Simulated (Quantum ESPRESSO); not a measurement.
# NaFeAs: parallel and opposed starts

A self-consistent run ends on one state, which hangs on the start. Several orders of NaFeAs are started in Quantum ESPRESSO and their energies compared.

Method: PBEsol; plane waves with GBRV 1.5 PBEsol potentials, no spin-orbit coupling, in Quantum ESPRESSO 7.5.

### Step 1. The starting structure

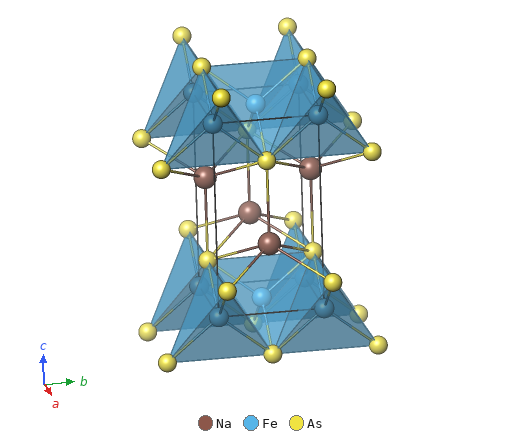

The cell as given, slightly off an axis (sodium brown, iron blue, arsenic yellow). Some periodic images of atoms are drawn too.

The cell comes from Materials Project 2023-11-01, a database of computed structures, and need not be the stable phase.

### Step 2. Run 1, typed as ferro ++

The signs are those of the starting moments on the seeded atoms, the atoms that are given a moment.

The input, pw.in:

```
&CONTROL
  calculation = 'scf'
  prefix = 'pwscf'
  outdir = './tmp'
  pseudo_dir = './pseudo'
  disk_io = 'nowf'
/
&SYSTEM
  ibrav = 0
  celldm(1) = 8
  nat = 6
  ntyp = 3
  ecutwfc = 40
  ecutrho = 280
  nbnd = 43
  occupations = 'smearing'
  smearing = 'fd'
  degauss = 0.00734986
  nspin = 2
  starting_magnetization(1) = 0
  starting_magnetization(2) = 0.175
  starting_magnetization(3) = 0
/
&ELECTRONS
  conv_thr = 1.2d-08
  electron_maxstep = 150
  mixing_beta = 0.3
/
ATOMIC_SPECIES
Na     22.9898 na_pbesol_v1.5.uspp.F.UPF
Fe     55.8450 fe_pbesol_v1.5.uspp.F.UPF
As     74.9216 as_pbesol_v1.uspp.F.UPF
CELL_PARAMETERS alat
   0.9157536549487    0.0000000000000    0.0000000000000
   0.0000000000000    0.9157536549487    0.0000000000000
   0.0000000000000    0.0000000000000    1.7296111017104
ATOMIC_POSITIONS crystal
Na      0.0000000000    0.5000000000    0.3571843000
Na      0.5000000000    0.0000000000    0.6428157000
Fe      0.0000000000    0.0000000000    0.0000000000
Fe      0.5000000000    0.5000000000    0.0000000000
As      0.5000000000    0.0000000000    0.2137191700
As      0.0000000000    0.5000000000    0.7862808300
K_POINTS automatic
10 10 6 0 0 0
```

Run with:

```sh
$ OMP_NUM_THREADS=1 mpirun -n 4 pw.x -nk 4 -in pw.in > pw.out
```

Output:

```text
Program PWSCF v.7.5 starts

     Message from routine setup:
     using ibrav=0 with symmetry is DISCOURAGED, use correct ibrav instead

     K-points division:     npool     =       4
     Subspace diagonalization in iterative solution of the eigenvalue problem:

     G-vector sticks info
     --------------------
     sticks:   dense  smooth     PW     G-vecs:    dense   smooth      PW
     Sum        1201     673    213                58881    25375    4251

     Using Slab Decomposition

     bravais-lattice index     =            0
     lattice parameter (alat)  =       8.0000  a.u.
     unit-cell volume          =     742.6356 (a.u.)^3
     number of atoms/cell      =            6
     number of atomic types    =            3
     number of electrons       =        60.00
     number of Kohn-Sham states=           43
     kinetic-energy cutoff     =      40.0000  Ry
     charge density cutoff     =     280.0000  Ry
     scf convergence threshold =      1.2E-08
     mixing beta               =       0.3000
     number of iterations used =            8  plain     mixing
     Exchange-correlation= SLA  PW   PSX  PSC
                           (   1   4  10   8   0   0   0)

     celldm(1)=   8.000000  celldm(2)=   0.000000  celldm(3)=   0.000000
     celldm(4)=   0.000000  celldm(5)=   0.000000  celldm(6)=   0.000000

     crystal axes: (cart. coord. in units of alat)
               a(1) = (   0.915754   0.000000   0.000000 )
               a(2) = (   0.000000   0.915754   0.000000 )
               a(3) = (   0.000000   0.000000   1.729611 )

     reciprocal axes: (cart. coord. in units 2 pi/alat)
               b(1) = (  1.091997  0.000000  0.000000 )
               b(2) = (  0.000000  1.091997  0.000000 )
               b(3) = (  0.000000  0.000000  0.578165 )

     PseudoPot. # 1 for Na read from file:
     na_pbesol_v1.5.uspp.F.UPF
     Pseudo is Ultrasoft, Zval =  9.0
     Generated by new atomic code, or converted to UPF format
     Using radial grid of  819 points,  5 beta functions with:
                l(1) =   0
                l(2) =   0
                l(3) =   1
                l(4) =   1
                l(5) =   2
     Q(r) pseudized with  8 coefficients,  rinner =    1.250   1.250   1.250
                                                       1.250   1.250

     PseudoPot. # 2 for Fe read from file:
     fe_pbesol_v1.5.uspp.F.UPF
     Pseudo is Ultrasoft + core correction, Zval = 16.0
     Generated by new atomic code, or converted to UPF format
     Using radial grid of  861 points,  6 beta functions with:
                l(1) =   0
                l(2) =   0
                l(3) =   1
                l(4) =   1
                l(5) =   2
                l(6) =   2
     Q(r) pseudized with  8 coefficients,  rinner =    1.000   1.000   1.000
                                                       1.000   1.000

     PseudoPot. # 3 for As read from file:
     as_pbesol_v1.uspp.F.UPF
     Pseudo is Ultrasoft + core correction, Zval =  5.0
     Generated by new atomic code, or converted to UPF format
     Using radial grid of  875 points,  6 beta functions with:
                l(1) =   0
                l(2) =   0
                l(3) =   1
                l(4) =   1
                l(5) =   2
                l(6) =   2
     Q(r) pseudized with  8 coefficients,  rinner =    1.300   1.300   1.300
                                                       1.300   1.300

     atomic species   valence    mass     pseudopotential
     Na                9.00    22.98980     Na( 1.00)
     Fe               16.00    55.84500     Fe( 1.00)
     As                5.00    74.92160     As( 1.00)

     Starting magnetic structure
     atomic species   magnetization
     Na              0.000
     Fe              0.175
     As              0.000

     16 Sym. Ops., with inversion, found ( 8 have fractional translation)

   Cartesian axes

     site n.     atom                  positions (alat units)
         1        Na     tau(   1) = (   0.0000000   0.4578768   0.6177899  )
         2        Na     tau(   2) = (   0.4578768   0.0000000   1.1118212  )
         3        Fe     tau(   3) = (   0.0000000   0.0000000   0.0000000  )
         4        Fe     tau(   4) = (   0.4578768   0.4578768   0.0000000  )
         5        As     tau(   5) = (   0.4578768   0.0000000   0.3696510  )
         6        As     tau(   6) = (   0.0000000   0.4578768   1.3599601  )

     number of k points=    84  Fermi-Dirac smearing, width (Ry)=  0.0073
                       cart. coord. in units 2pi/alat
        k(    1) = (   0.0000000   0.0000000   0.0000000), wk =   0.0016667
        k(    2) = (   0.0000000   0.0000000   0.0963608), wk =   0.0033333
        k(    3) = (   0.0000000   0.0000000   0.1927216), wk =   0.0033333
        k(    4) = (   0.0000000   0.0000000  -0.2890823), wk =   0.0016667
        k(    5) = (   0.0000000   0.1091997   0.0000000), wk =   0.0066667
        [... 79 further k-points ...]

     Dense  grid:    58881 G-vectors     FFT dimensions: (  40,  40,  75)

     Smooth grid:    25375 G-vectors     FFT dimensions: (  30,  30,  60)

     Check: negative core charge=   -0.000017
     Generating pointlists ...
     new r_m :   0.2860 (alat units)  2.2884 (a.u.) for type    1
     new r_m :   0.2427 (alat units)  1.9419 (a.u.) for type    2
     new r_m :   0.2427 (alat units)  1.9419 (a.u.) for type    3

     Initial potential from superposition of free atoms

     starting charge      57.9867, renormalised to      60.0000
     Starting wfcs are   44 randomized atomic wfcs

     Self-consistent Calculation

     iteration #  1     ecut=    40.00 Ry     beta= 0.30
     Davidson diagonalization with overlap
     ethr =  1.00E-02,  avg # of iterations =  5.0

     total energy              =    -768.74310177 Ry
     estimated scf accuracy    <       6.73824468 Ry

     total magnetization       =     2.02 Bohr mag/cell
     absolute magnetization    =     2.89 Bohr mag/cell

     iteration #  2     ecut=    40.00 Ry     beta= 0.30
     Davidson diagonalization with overlap
     ethr =  1.00E-02,  avg # of iterations =  2.7

     total energy              =    -767.94974531 Ry
     estimated scf accuracy    <      32.41351160 Ry

     total magnetization       =     1.68 Bohr mag/cell
     absolute magnetization    =     2.21 Bohr mag/cell

     iteration #  3     ecut=    40.00 Ry     beta= 0.30
     Davidson diagonalization with overlap
     ethr =  1.00E-02,  avg # of iterations =  2.0

     total energy              =    -770.70479309 Ry
     estimated scf accuracy    <       0.48072583 Ry

     total magnetization       =     3.54 Bohr mag/cell
     absolute magnetization    =     4.00 Bohr mag/cell

     [... further iterations left out ...]

     iteration # 13     ecut=    40.00 Ry     beta= 0.30
     Davidson diagonalization with overlap
     ethr =  6.79E-09,  avg # of iterations =  4.4

     total energy              =    -770.78379149 Ry
     estimated scf accuracy    <       0.00000188 Ry

     total magnetization       =     4.89 Bohr mag/cell
     absolute magnetization    =     5.30 Bohr mag/cell

     iteration # 14     ecut=    40.00 Ry     beta= 0.30
     Davidson diagonalization with overlap
     ethr =  3.13E-09,  avg # of iterations =  2.0

     total energy              =    -770.78379310 Ry
     estimated scf accuracy    <       0.00000005 Ry

     total magnetization       =     4.90 Bohr mag/cell
     absolute magnetization    =     5.31 Bohr mag/cell

     iteration # 15     ecut=    40.00 Ry     beta= 0.30
     Davidson diagonalization with overlap
     ethr =  7.70E-11,  avg # of iterations =  3.5

     total energy              =    -770.78379313 Ry
     estimated scf accuracy    <       0.00000002 Ry

     total magnetization       =     4.90 Bohr mag/cell
     absolute magnetization    =     5.31 Bohr mag/cell

     iteration # 16     ecut=    40.00 Ry     beta= 0.30
     Davidson diagonalization with overlap
     ethr =  3.70E-11,  avg # of iterations =  2.5

     Magnetic moment per site  (integrated on atomic sphere of radius R)
     atom   1 (R=0.286)  charge=  8.2785  magn=  0.0097
     atom   2 (R=0.286)  charge=  8.2785  magn=  0.0097
     atom   3 (R=0.243)  charge= 14.3460  magn=  2.4189
     atom   4 (R=0.243)  charge= 14.3460  magn=  2.4189
     atom   5 (R=0.243)  charge=  2.8129  magn= -0.0495
     atom   6 (R=0.243)  charge=  2.8129  magn= -0.0495

     End of self-consistent calculation

     Number of k-points >= 100: set verbosity='high' to print the bands.

     the Fermi energy is     7.9328 ev

!    total energy              =    -770.78379322 Ry
     estimated scf accuracy    <          9.1E-09 Ry
     smearing contrib. (-TS)   =      -0.01007133 Ry
     internal energy E=F+TS    =    -770.77372189 Ry

     The total energy is F=E-TS. E is the sum of the following terms:
     one-electron contribution =    -619.82000468 Ry
     hartree contribution      =     327.84884770 Ry
     xc contribution           =    -148.70967716 Ry
     ewald contribution        =    -330.09288774 Ry

     total magnetization       =     4.90 Bohr mag/cell
     absolute magnetization    =     5.31 Bohr mag/cell

     convergence has been achieved in  16 iterations

=------------------------------------------------------------------------------=
   JOB DONE.
=------------------------------------------------------------------------------=
```

The job ended after 2.8 min (4 MPI ranks of Intel Xeon at 2.70GHz, shared host; peak memory 0.97 GiB; 11 min of CPU time).

Spin moment in the atom's sphere by atom:

```tsv
atom	spin moment in the atom's sphere (μB)
Na1	0.01
Na2	0.01
Fe3	2.42
Fe4	2.42
As5	-0.05
As6	-0.05
```

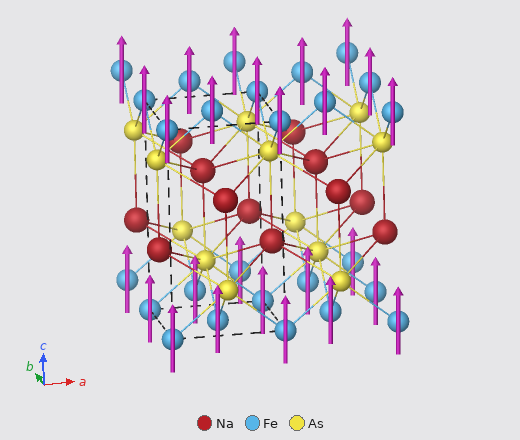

Spin moment in the atom's sphere as arrows, the longest 2.42 μB. Up and down stand for the sign. Arrows give size and sign along the axis of quantisation, drawn up and down the page. 2×2×1 cells are drawn. Some periodic images of atoms are drawn too.

This step gave:

* smearing term TS: 0.1370 eV
* magnetization: 4.9 μB
* absolute magnetization: 5.311 μB
* final state: ferromagnetic

[end of part 1 of 2]

[Logs and program files are shortened in this print: banners, set-up blocks, solver, clock and traceback lines can be left out without a mark of their own.]

[Logs are printed without paths, hosts, clocks, repeated set-up lines and the standing remarks that a program may print on its own settings, such as how far it seeks lower states.]

[Hosts, paths, dates, database ids (printed as entryN), source tags and the programs' standing remarks are cut or masked in the printed files.]

[Where a cell is said to come from a database of computed structures, the database is the Materials Project.]
